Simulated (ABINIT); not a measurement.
A series of runs on AlP (F-43m).

```xyz
2
Lattice="0.0000 2.7365 2.7365 2.7365 0.0000 2.7365 2.7365 2.7365 0.0000" Properties=species:S:1:pos:R:3 pbc="T T T"
Al    0.0000    0.0000    0.0000
P     4.1047    4.1047    4.1047
```

The cell and positions are those that the Materials Project relaxed with its own functionals (PBE, PBE+U or r2SCAN), kept fixed.

G0W0 on LDA (4×4×4 mesh, Godby-Needs plasmon pole), bands and screening cutoff raised together. Program: ABINIT 10.8.3.

```csv
run,1000 / bands,G0W0 gap (eV)
"1044 bands, screening to 598.7 eV",0.9579,2.482
"720 bands, screening to 466.9 eV",1.389,2.480
"487 bands, screening to 359.2 eV",2.053,2.472
"210 bands, screening to 203.5 eV",4.762,2.441
"134 bands, screening to 149.7 eV",7.463,2.404
```

Q: Fit the values against 1000 / bands by a straight line and predict the withheld run, 318 bands, screening to 269.4 eV (1000 / bands = 3.145). How good is the prediction?

Least squares: the means are x = 3.325 and y = 2.456 eV; Σ(x − x̄)(y − ȳ) = -0.3651 and Σ(x − x̄)² = 30.15, so the slope is -0.01211.

G0W0: 2.496 −0.01211 x eV, with an r.m.s. residual of 0.002 eV. It predicts 2.458 eV; the run gave 2.460 eV, a miss of +0.002 eV, 3 % of the range of the series. The prediction is good.

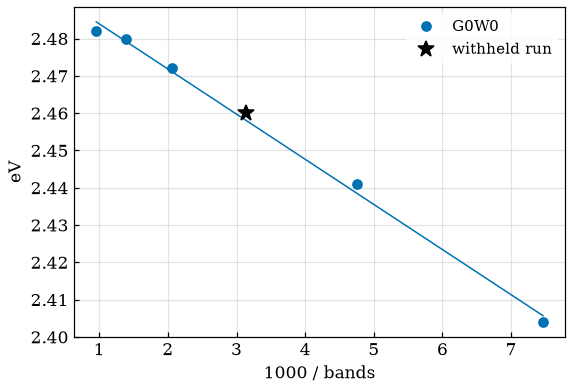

The fit and the withheld run.

The intercept estimates the gap at the basis limit on this mesh.

Limits: not at the basis limit; coarse k mesh.

Measured cost of this study's runs, whether or not they are used above (ABINIT, LDA, AlP, 2 atoms, cutoff 18 Ha), all on 4 MPI ranks of Arm Neoverse V1, shared host:

| run | k-mesh | bands | screening cutoff | frequencies | wall time |
| --- | --- | --- | --- | --- | --- |
| SCF | 6×6×6 | – | – | – | 3.2 s |
| states at fixed density | 4×4×4 | 1052 | – | – | 6 s |
| screening | 4×4×4 | 134 | 5.5 Ha | plasmon pole | 9.4 s |
| G0W0 self-energy | 4×4×4 | 134 | 5.5 Ha | plasmon pole | 11 s |
| screening | 4×4×4 | 210 | 7.5 Ha | plasmon pole | 18 s |
| G0W0 self-energy | 4×4×4 | 210 | 7.5 Ha | plasmon pole | 37 s |
| screening | 4×4×4 | 318 | 9.9 Ha | plasmon pole | 36 s |
| G0W0 self-energy | 4×4×4 | 318 | 9.9 Ha | plasmon pole | 1.8 min |
| screening | 4×4×4 | 487 | 13.2 Ha | plasmon pole | 100 s |
| G0W0 self-energy | 4×4×4 | 487 | 13.2 Ha | plasmon pole | 5.9 min |
| screening | 4×4×4 | 720 | 17.2 Ha | plasmon pole | 5.5 min |
| G0W0 self-energy | 4×4×4 | 720 | 17.2 Ha | plasmon pole | 21 min |
| screening | 4×4×4 | 1044 | 22 Ha | plasmon pole | 16 min |
| G0W0 self-energy | 4×4×4 | 1044 | 22 Ha | plasmon pole | 31 min |

Each time is that of one step. Some steps read the files of earlier runs, which need not all be listed here.

[Paths, hosts, dates, memory and timing lines, banners, echoed tables and standing remarks are left out of the program output.]

[Logs are printed without paths, hosts, clocks, repeated set-up lines and the standing remarks that a program may print on its own settings, such as how far it seeks lower states.]

[Runs of the session that timed out or met a known fault of the program may be left out.]

[Hosts, paths, dates, database ids (printed as entryN), source tags and the programs' standing remarks are cut or masked in the printed files.]

[G0W0 gaps are taken among the corrected bands and points alone; a level outside them can change the order at an edge.]

[Where the unnamed code stands beside ABINIT at settings called matched, ABINIT's density can come from a denser mesh and the files from another edition; pairs whose starting gaps differed by over 0.03 eV were left out, so agreement reads better than it is.]
